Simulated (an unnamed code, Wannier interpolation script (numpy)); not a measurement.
# TiRh: cost and accuracy of the Hall conductivities, part 2 of 2

Aim: repeat the whole chain for TiRh with tighter settings, and see what each step buys.

unnamed code; PBE, plane waves, spinors with spin–orbit coupling; Wannier interpolation.

So far. Step 7 (Interpolation on dense meshes): The model follows the run's bands within 1.5 eV of the Fermi energy to 21 meV r.m.s. and 100 meV at worst, inside the 50 and 400 meV that were set as limits. Step 7 (Interpolation on dense meshes): On the meshes from coarse to fine the spin Hall component z:xy at 300 K reads 402, 395 and 396 (hbar/e) S/cm. The last step changes it by under 1 %, so at the Fermi energy the sum has settled for this model.

## 8. SCF on spinors, the unnamed code

Level of this step: PBE plane-wave DFT on spinors with spin-orbit coupling, PAW potentials (unnamed code).

The chain is run anew with the self-consistent mesh, the Wannier mesh and the top of the frozen window raised together, so their effects aren't told apart.

input.yaml

```yaml
crystal:
  lattice:
    - [3.115202, 0.0, 0.0]
    - [0.0, 3.115202, 0.0]
    - [0.0, 0.0, 3.115202]
  atoms:
    - { symbol: Ti, position: [0.5, 0.5, 0.5] }
    - { symbol: Rh, position: [0.0, 0.0, 0.0] }
kpoints:
  mp_grid: { grid: [9, 9, 9] }
  band_path:
    path:
      - [0.0, 0.0, 0.0]
      - [0.0, 0.5, 0.0]
      - [0.5, 0.5, 0.0]
      - [0.0, 0.0, 0.0]
      - [0.5, 0.5, 0.5]
      - [0.0, 0.5, 0.0]
    npoints: 15
scf:
  occupations: { method: fermi_dirac, width: 0.05 }
  n_extra_bands: 25
  max_iter: 120
hamiltonian:
  xc: pbe
magnetization:
  noncollinear: true
  spin_orbit: true
output:
  write_bands: true
  eigenvalues: true
checkpoint:
  write: ck
```

Command:

```sh
$ dft run input.yaml --threads 4 --pin off --max-ram 9216MiB --backend cpu --events-out ev --progress --plain --runs-dir out
```

Numbers of over 12 decimals in the logs are rounded to 6 here.

The program printed:

```text
[...]
Crystal: 2 atoms, lattice volume = 30.231 Å³
Basis set: ecut = 420 eV, 619 PW (Γ)
Bands: 54, of which v1, the nominal top of the filled ones, is band 29 counted from 1 (28 counted from 0)
Symmetry: 48 space group operations + 48 with time reversal
[...]
k-points: 35 of 729
Projection manifold: j_resolved (fully-relativistic pseudo-atomic orbitals)
[...]
k-point 0: bands = [... 25 lower, 15.9366, 16.1485, 16.1485, 19.1183, 19.1183, 19.1183, 19.1183, 20.7308, ... 21 higher]
  k-point 1: bands = [... 25 lower, 15.9527, 16.1563, 16.1563, 18.9381, 18.9381, 19.1824, 19.1824, 20.3780, ... 21 higher]
  k-point 2: bands = [... 25 lower, 15.9159, 16.2722, 16.2722, 18.4528, 18.4528, 19.3177, 19.3177, 19.6627, ... 21 higher]
  k-point 34: bands = [... 25 lower, 16.4126, 16.4920, 16.4920, 17.7666, 17.7666, 17.7960, 17.7960, 20.6445, ... 21 higher]
[key lines of the parts left out:]
SCF converged after 10 iterations
Magnetization: |M| = 0.0000 μB,  M = (+0.0000, +0.0000, +0.0000) μB
Free energy (F): -8905.883050 eV
Fermi energy:    18.369573 eV
```

Wall time 3.7 s (4 threads of Intel Xeon 6975P-C (Granite Rapids), shared host); peak memory 0.59 GiB; 13 s of CPU time.

Numbers from this step:

```
Fermi energy : 18.37 eV
```

The run, held to time reversal, converged; its Fermi energy lies at 18.37 eV on this program's zero.

Against the run before, the free energy moves by -2.4 meV an atom.

## 9. Overlaps and projections

The Wannier step is made anew for this run.

Trial orbitals: Ti 4s, Ti 4p, Ti 3d, Rh 5s, Rh 5p and Rh 4d (36 spinor functions). The windows are counted from the Fermi energy of the run before: outer to 40.7 eV above it, frozen to 4.0 eV.

input.yaml, the sections that differ from step 8:

```yaml
kpoints:
  mp_grid: { grid: [9, 9, 9] }
checkpoint:
  read: ck
output:
  wannier:
    kmesh: [6, 6, 6]
    projections:
      - { species: Ti, l: s, shell: 4 }
      - { species: Ti, l: p, shell: 4 }
      - { species: Ti, l: d, shell: 3 }
      - { species: Rh, l: s, shell: 5 }
      - { species: Rh, l: p, shell: 5 }
      - { species: Rh, l: d, shell: 4 }
    seedname: w
    disentanglement: { window: [10.72, 59.06], frozen_window: [10.72, 22.37] }
# crystal, scf, hamiltonian, magnetization: as in step 8
```

The program printed:

```text
[...]
Crystal: 2 atoms, lattice volume = 30.231 Å³
Basis set: ecut = 420 eV, 619 PW (Γ)
Bands: 54, of which v1, the nominal top of the filled ones, is band 29 counted from 1 (28 counted from 0)
Symmetry: 48 space group operations + 48 with time reversal
[...]
k-points: 35 of 729
Projection manifold: j_resolved (fully-relativistic pseudo-atomic orbitals)
[...]
k-point 0: bands = [... 25 lower, 15.9366, 16.1485, 16.1485, 19.1183, 19.1183, 19.1183, 19.1183, 20.7308, ... 21 higher]
  k-point 1: bands = [... 25 lower, 15.9527, 16.1563, 16.1563, 18.9380, 18.9380, 19.1824, 19.1824, 20.3780, ... 21 higher]
  k-point 2: bands = [... 25 lower, 15.9159, 16.2722, 16.2722, 18.4527, 18.4527, 19.3177, 19.3177, 19.6626, ... 21 higher]
  k-point 34: bands = [... 25 lower, 16.4126, 16.4920, 16.4920, 17.7666, 17.7666, 17.7960, 17.7960, 20.6444, ... 21 higher]
[key lines of the parts left out:]
SCF converged after 3 iterations
Magnetization: |M| = 0.0000 μB,  M = (+0.0000, +0.0000, +0.0000) μB
Free energy (F): -8905.883050 eV
Fermi energy:    18.369567 eV
```

The job ended after 16 s (4 threads; peak memory 1.5 GiB).

The run warns that some states missed the solver's threshold; the test on the path below shows whether that reached the model.

The run wrote the overlaps, projections and energies for the next step.

## 10. Sums over the zone

The script again builds its own model from the overlaps and sums it.

berry.in

```
seed = w
model = projections
fermi_energy = 18.36957
temperature = 300
threads = 4
electrons = 13
meshes = 24 24 24  54 54 54  78 78 78
reduce_mesh = true
outer_window = 10.72 58.71
frozen_window = 10.72 22.37
subspace_iterations = 15
spread_steps = 150
start = atomic
l_leaves_out = 2 5  # p shells of the metals
broadening = 0.05
bands_file = bands.tsv
path = 0 0 0  0 0.5 0  0.5 0.5 0  0 0 0  0.5 0.5 0.5  0 0.5 0
check_window = 1.5
```

Command:

```sh
$ python berry.py berry.in
```

The program printed:

```text
Wannier interpolation of Berry-phase quantities

 bands 88, functions 36, k-points 216 (6 6 6), neighbours 6
 states in the outer window: 64 to 70; frozen: 20 to 24
 subspace: Omega_I = 29.1778 A^2 after 15 iterations; least singular value of the projections 4.46e-02; spread descent 48 steps; share on the trial orbitals 0.9900
 total spread 47.4459 A^2
   n      centre (A)                     spread (A^2)
   1    1.5576    1.5576    1.5576     1.5916
   2    1.5576    1.5576    1.5576     1.5916
   3    1.5576    1.5576    1.5576     2.1396
   4    1.5576    1.5576    1.5576     2.1396
   5    1.5576    1.5576    1.5576     2.1397
   6    1.5576    1.5576    1.5576     2.1397
[...]
sums are averaged over 96 operations of the point group (48 with time reversal)
 Fermi level of the model for 13 electrons at 300 K: 18.3651 eV (-4 meV from the typed one)

 bands on the path within 1.5 eV of the Fermi level: miss against the run's own, r.m.s. 1.3 meV, largest 8 meV (1036 levels)
 model ready after 21 s

 anomalous Hall conductivity at the Fermi level (S/cm)
   mesh            T = 0: yz          zx          xy    |  T: yz          zx          xy       seconds   points summed
   24   24   24          0.0         0.0         0.0  |         0.0         0.0         0.0       9.1     13824
   54   54   54          0.0         0.0         0.0  |         0.0         0.0         0.0       5.0      7560
   78   78   78          0.0         0.0         0.0  |         0.0         0.0         0.0      11.8     18144
 mesh 24 24 24: spin Hall z:xy x:yz y:zx     386.6     386.6     386.6; orbital    1959.3    1959.3    1959.3; Nernst   0.000   0.000   0.000
 mesh 54 54 54: spin Hall z:xy x:yz y:zx     387.3     387.3     387.3; orbital    1948.5    1948.5    1948.5; Nernst   0.000   0.000   0.000
 mesh 78 78 78: spin Hall z:xy x:yz y:zx     386.9     386.9     386.9; orbital    1949.0    1949.0    1949.0; Nernst   0.000   0.000   0.000
 largest part removed by the averaging on the shifted mesh 24 24 24 (noise of model and mesh): ahc 0, shc 61, ohc 65

 at the Fermi level, T = 300 K: states below 13.000, density of states 2.874 /eV a cell
[...]
plasma energies xx yy zz (eV):    5.837    5.837    5.837
[...]
spin Hall conductivity ((hbar/e) S/cm); rows current, columns field
   x         0.0        0.0        0.0
             0.0        0.0      386.9
             0.0     -386.9        0.0
   y         0.0        0.0     -386.9
             0.0        0.0        0.0
           386.9        0.0        0.0
   z         0.0      386.9        0.0
          -386.9        0.0        0.0
             0.0        0.0        0.0
 orbital (atom-centred) Hall conductivity ((hbar/e) S/cm); rows current, columns field
   x         0.0        0.0        0.0
             0.0        0.0     1949.0
             0.0    -1949.0        0.0
   y         0.0        0.0    -1949.0
             0.0        0.0        0.0
          1949.0        0.0        0.0
   z         0.0     1949.0        0.0
         -1949.0        0.0        0.0
             0.0        0.0        0.0
[...]
done after 46 s
```

Wall time 47 s (4 threads); peak memory 0.79 GiB; 2.2 min of CPU time.

The model follows the run's bands within 1.5 eV of the Fermi energy to 1.3 meV r.m.s. and 8.0 meV at worst, inside the 50 and 400 meV that were set as limits.

On the meshes from coarse to fine the spin Hall component z:xy at 300 K reads 387, 387 and 387 (hbar/e) S/cm. The last step changes it by under 1 %, so at the Fermi energy the sum has settled for this model.

## 11. Trends

| run | spin Hall conductivity ((hbar/e) S/cm) | miss along the path near the Fermi energy, r.m.s. (eV) | core-minutes |
| --- | --- | --- | --- |
| 420 eV, SCF 6×6×6, Wannier 4×4×4 | 345 | 0.0133 | 2.8 |
| 420 eV, SCF 7×7×7, Wannier 5×5×5 | 396 | 0.0209 | 3.7 |
| 420 eV, SCF 9×9×9, Wannier 6×6×6 | 387 | 0.00132 | 4.5 |

The runs together, line z:xy. Table of spin Hall conductivity, z:xy by shift of the Fermi energy, zero at the neutral filling; values in (hbar/e) S/cm:

| shift of the Fermi energy (eV) | 420 eV, SCF 6×6×6, Wannier 4×4×4 | 420 eV, SCF 7×7×7, Wannier 5×5×5 | 420 eV, SCF 9×9×9, Wannier 6×6×6 |
| --- | --- | --- | --- |
| -1.4 | 32.2 | 39.1 | 35.7 |
| -1.2 | 27.2 | 38.1 | 32.8 |
| -1.0 | 38.7 | 56.1 | 46.4 |
| -0.8 | 80.3 | 60.2 | 88.6 |
| -0.6 | -14.7 | -9.70 | -7.20 |
| -0.4 | -7.2 | 20.7 | 4.5 |
| -0.2 | 371 | 478 | 486 |
| 0.0 | 345 | 395 | 387 |
| 0.2 | 326 | 319 | 319 |
| 0.4 | 147 | 215 | 178 |
| 0.6 | 124 | 140 | 147 |
| 0.8 | 317 | 320 | 340 |
| 1.0 | 74.3 | 229 | 181 |
| 1.2 | -70.8 | -67.8 | -33.5 |
| 1.4 | -64.9 | -66.8 | -60.5 |

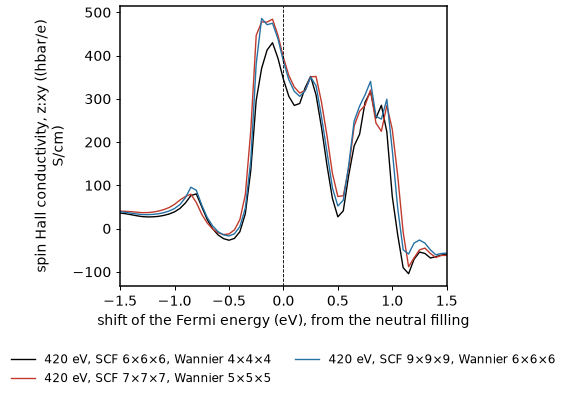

Spin Hall conductivity, z:xy, plotted against shift of the Fermi energy.

## 12. Outcome

* spin Hall conductivity z:xy, 420 eV, SCF 6×6×6, Wannier 4×4×4: 345 (hbar/e) S/cm
* spin Hall conductivity z:xy, 420 eV, SCF 7×7×7, Wannier 5×5×5: 396 (hbar/e) S/cm
* spin Hall conductivity z:xy, 420 eV, SCF 9×9×9, Wannier 6×6×6: 387 (hbar/e) S/cm

**Reading.** From the first to the last of the runs compared the spin Hall conductivity goes from 345 to 387 (hbar/e) S/cm, at 1.6 times the cost; the last two runs agree within 3 %. The key l_leaves_out is set in some of the runs alone, so the orbital Hall values in their logs rest on different operators. Some of the Wannier steps also ran the program's own minimisation, which adds to their cost and isn't used in the sums. Only the intrinsic part is computed; wherever there are carriers, scattering adds side-jump and skew parts of either sign. The cell comes from a database of computed structures and need not be a phase that has been made.

[Logs and program files are shortened in this print: banners, set-up blocks, solver, clock and traceback lines can be left out without a mark of their own.]

[Logs are printed without paths, hosts, clocks, repeated set-up lines and the standing remarks that a program may print on its own settings, such as how far it seeks lower states.]

[Hosts, paths, dates, database ids (printed as entryN), source tags and the programs' standing remarks are cut or masked in the printed files.]

[Where a cell is said to come from a database of computed structures, the database is the Materials Project.]

[Lattice constants of own cells that a recipe calls measured were typed without a cited source.]
